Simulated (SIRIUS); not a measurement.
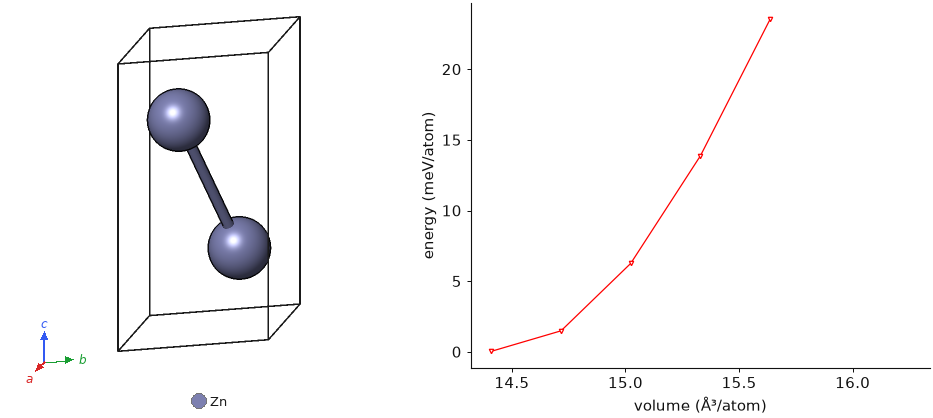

The figure shows the energy against volume for Zn, space group P6_3/mmc (No. 194). The conventional cell is drawn beside the plot.

The given structure:
```
CELL_PARAMETERS angstrom
2.67000 0.00000 0.00000
-1.33500 2.31229 0.00000
0.00000 0.00000 4.96600
ATOMIC_POSITIONS crystal
Zn 0.66667 0.33333 0.75000
Zn 0.33333 0.66667 0.25000
```

How it was computed, with SIRIUS 7.12.0: all-electron LAPW DFT, no spin polarisation; energies at scaled volumes of the given cell, shape and fractions fixed, counted from the fit's minimum, third-order Birch-Murnaghan fit. Level: HTBS.

- k mesh: 11×11×6
- occupations: Fermi–Dirac
- smearing width: 0.05 eV
- potentials: all electron FP LAPW
- program settings: basis apw+lo standard, gk cutoff 3.5 1/bohr, pw cutoff 20 1/bohr

The points at volume 15.94 Å³/atom and 16.25 Å³/atom are left out of the plot. What values does the calculation give there?

```
volume (Å³/atom)  energy (meV/atom)
           15.94              35.39
           16.25              49.40
```

Limits of the calculation: the fit and the printed pressures don't fully agree, or the minimum lies near the end of the range; shape and atomic fractions are frozen while scaling, which makes layered, chain and framework solids too stiff.

The HTBS equation of state behind this (2 atoms in its input) took 4.7 min (wall time) on one thread of Arm Neoverse V1. The host was shared, so the time is rough.
